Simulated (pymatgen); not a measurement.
# EuCuSF seen with X-rays and with neutrons

EuCuSF (space group P4/nmm, No. 129); a = 3.949 Å and c = 8.642 Å. Both patterns were computed from this one structure by kinematic theory, for X-rays of 0.2066 Å and neutrons of 2.41 Å (nuclear scattering alone). The axis Q = 4π sin θ/λ doesn’t depend on the wavelength, so lines of the same planes stand at the same place.

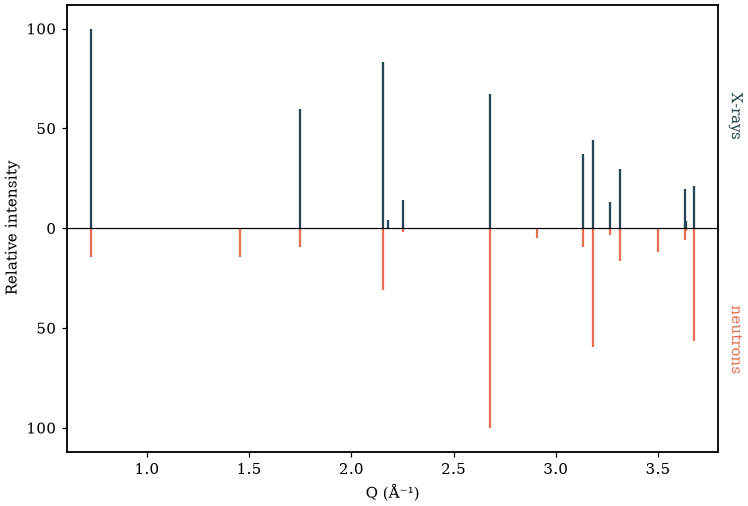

In the range that both cover, (001) (d = 8.642 Å) is the strongest line with X-rays and (112) (d = 2.345 Å) with neutrons. (114) goes from 21 % with X-rays to 56 % with neutrons. (001) goes from 100 % with X-rays to 15 % with neutrons. X-rays scatter from electrons, so Eu with 63 of them outweighs F with 9, and the atoms' scattering falls off towards high Q. Neutrons scatter from nuclei, without such a fall-off, and with scattering lengths that have nothing to do with the number of electrons: 7.2 fm for Eu, 7.7 fm for Cu, 2.8 fm for S and 5.7 fm for F. The X-ray pattern was computed with B factors of 0.2 to 0.4 Å², the neutron pattern with B factors of 0.3 to 0.7 Å². Both patterns are scaled to their strongest line in the range shown; lines under about 1 % are missing.

Wall times of the underlying runs (pymatgen, EuCuSF), all on 1 thread of Arm Neoverse V2, shared host:

| run | wall time |
| --- | --- |
| X-ray powder pattern | 1.3 s |
| neutron powder pattern | 1.3 s |
